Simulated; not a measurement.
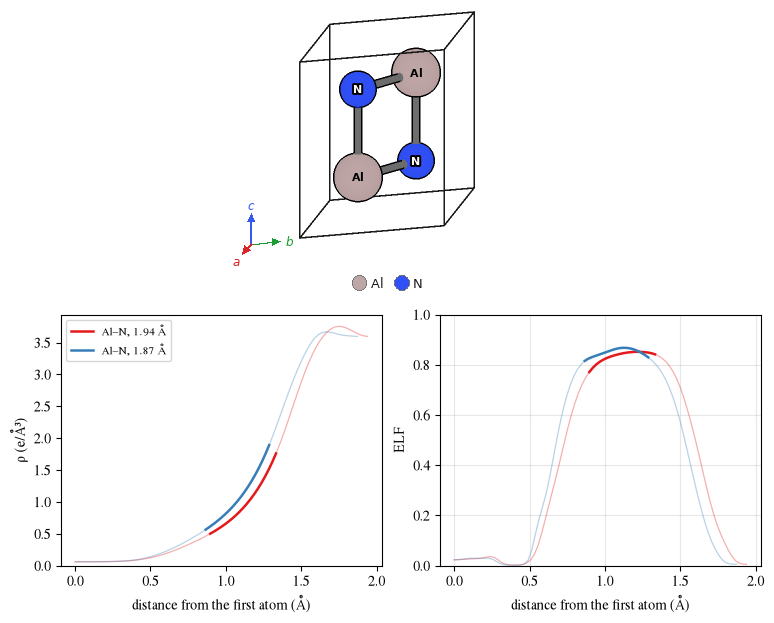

The picture shows: AlN. Valence pseudo-density and electron localisation function along straight lines between neighbouring atoms. Thin, pale parts lie inside the atomic spheres. The structure is drawn too.

Space group P6₃/mmc; a structure from a database of computed crystals, not necessarily the ambient phase; computed pressure about 26 GPa in this cell.

Computed with DFT PBEsol, scalar-relativistic, plane waves, PAW.

Core electrons are frozen (PAW), and the valence fields are smoothed inside the atomic spheres.

```yaml
crystal:
  lattice:
    - [3.24395, 0.00000, 0.00000]
    - [-1.62198, 2.80934, 0.00000]
    - [0.00000, 0.00000, 3.87782]
  atoms:
    - { symbol: Al, position: [0.33333, 0.66667, 0.75000] }
    - { symbol: Al, position: [0.66667, 0.33333, 0.25000] }
    - { symbol: N, position: [0.33333, 0.66667, 0.25000] }
    - { symbol: N, position: [0.66667, 0.33333, 0.75000] }
```

**Compare the contacts.**

Al–N (1.94 Å): ρ at the midpoint is about 0.61 e/Å³; the ELF peaks at about 0.85 in the valence shell of N, 0.7 Å from its nucleus, and is about 0.80 at the midpoint.
Al–N (1.87 Å): the density is about 0.69 e/Å³ at the midpoint; the ELF peaks at about 0.85 in the valence shell of N, 0.7 Å from its nucleus, and is about 0.85 at the midpoint.

The PBEsol single point behind this (4 atoms in its input) took 0.72 s of wall time on one thread of AMD EPYC 9R45 (Zen 5), with a peak memory of 0.38 GiB. Launch command: `dft run input.yaml --threads 1 --pin off --max-ram 2048MiB --backend cpu --events-out ev --progress --plain --runs-dir out`. The host was shared, so the time is rough. The program was a development build.
